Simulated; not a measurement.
## Single-point calculation, with input and output: Ta₈AlCl₂ (part 1 of 3)

- system: Ta₈AlCl₂ (slab, 11 atoms in the cell)
- method: DFT, PBE, dispersion d3bj, plane waves, PAW, no spin polarisation

The structure derives from an entry of the Crystallography Open Database. Figures and captions count atoms from 1; the log counts them from 0 in places.

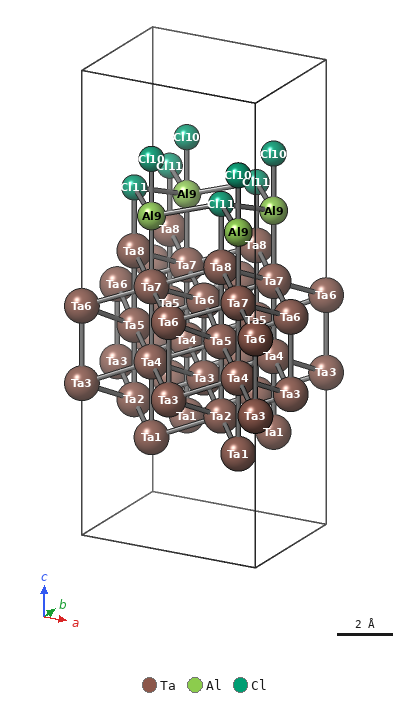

Fig. 1: The input geometry (ball-and-stick view of the 2 × 2 repeat of the cell, with the vacuum cut short, seen slightly off an axis; atoms are numbered from 1 in the order of the input). An atom can appear more than once, as a periodic image.

Input
```yaml
crystal:
  lattice:
    - [4.6456161669, 0.0, 0.0]
    - [-2.3228080834, 4.0232216167, 0.0]
    - [0.0, 0.0, 26.687977004]
  atoms:
    - { symbol: Ta, position: [0.6666666667, 0.3333333333, 0.3184954783] }
    - { symbol: Ta, position: [0.3333333333, 0.6666666667, 0.3540276743] }
    - { symbol: Ta, position: [0.0, 0.0, 0.3895598702] }
    - { symbol: Ta, position: [0.6666666667, 0.3333333333, 0.4250920662] }
    - { symbol: Ta, position: [0.333277737, 0.6667414323, 0.4587736251] }
    - { symbol: Ta, position: [-0.0001180854, 0.0001592383, 0.4985062394] }
    - { symbol: Ta, position: [0.6665172681, 0.3335406476, 0.5309301074] }
    - { symbol: Ta, position: [0.3331449694, 0.6669276667, 0.5633806249] }
    - { symbol: Al, position: [0.6663437129, 0.3337943825, 0.6303228588] }
    - { symbol: Cl, position: [0.6665109778, 0.3336400164, 0.710636516] }
    - { symbol: Cl, position: [0.3331684632, 0.6669741385, 0.6524947609] }
basis:
  ecutwfc: 420
kpoints:
  mp_grid: { grid: [6, 6, 1] }
hamiltonian:
  xc: pbe
  dispersion: d3bj
scf:
  occupations: { method: gaussian, width: 0.1 }
  mixing: { preconditioner: kerker }
output:
  forces: true
  eigenvalues: true
efield:
  axis: 3
  dipole_correction: true
  ramp_width: 0.04
```

Hardware: 4 threads of AMD EPYC (Zen 3), 192 GiB of memory available, shared host.

Launched with:
```bash
dft run input.yaml --threads 4 --pin off --max-ram 10240MiB --backend cpu --events-out ev --progress --plain --runs-dir out
```

What the program printed
```
Engine: dft, x86_64-unknown-linux-gnu
Pseudopotentials: kind: paw
Pseudopotential: Ta, paw, valence charge 13, recommended cutoff 420 eV (normal), Ta.paw
Pseudopotential: Al, paw, valence charge 3, recommended cutoff 420 eV (normal), Al.paw
Pseudopotential: Cl, paw, valence charge 7, recommended cutoff 420 eV (normal), Cl.paw
Functional definition: PBE
  parameter kappa = 0.804
  parameter beta = 0.06672455060314922
  exchange = pbe_x(kappa = kappa, mu = beta*pi^2/3)
  correlation = pbe_c(beta = beta)
Crystal: 11 atoms, lattice volume = 498.807 Å³
Basis set: ecut = 420 eV, 9731 PW (Γ), exchange–correlation on 64×64×360 points (8 copies of the dense FFT grid, shifted against one another)
Bands: 73, of which v1, the nominal top of the filled ones, is band 61 counted from 1 (60 counted from 0)
Symmetry: 1 space group operations
Space group: P1 (ITA 1), of the structure as read, at distance tolerance 7.9e-5 Å
k-points: 20 of 36 (time reversal used)
Non-local potential: Ta, projectors of the file, l = 0: 3, l = 1: 2, l = 2: 2, l = 3: 1
Non-local potential: Al, projectors of the file, l = 0: 2, l = 1: 2, l = 2: 1
Non-local potential: Cl, projectors of the file, l = 0: 2, l = 1: 2, l = 2: 2
PAW form: soft (Blöchl's): semilocal exchange-correlation on the pseudo side does not see the compensation charge
PAW one-centre angular grid: Ta, 590 points (default); XC on 64 Gauss nodes
PAW one-centre angular grid: Al, 110 points (default); XC on 64 Gauss nodes
PAW one-centre angular grid: Cl, 110 points (default); XC on 64 Gauss nodes
Initial density: superposition of atomic densities (neutral atoms: chi_scale 0, normalization atom), corrected by the library's trained network
Initial wavefunctions: pseudopotential atomic-orbital guess
Functional: x = pbe(κ = 0.804, μ = 0.2195149727645171), c = pbe(β = 0.06672455060314922)
```
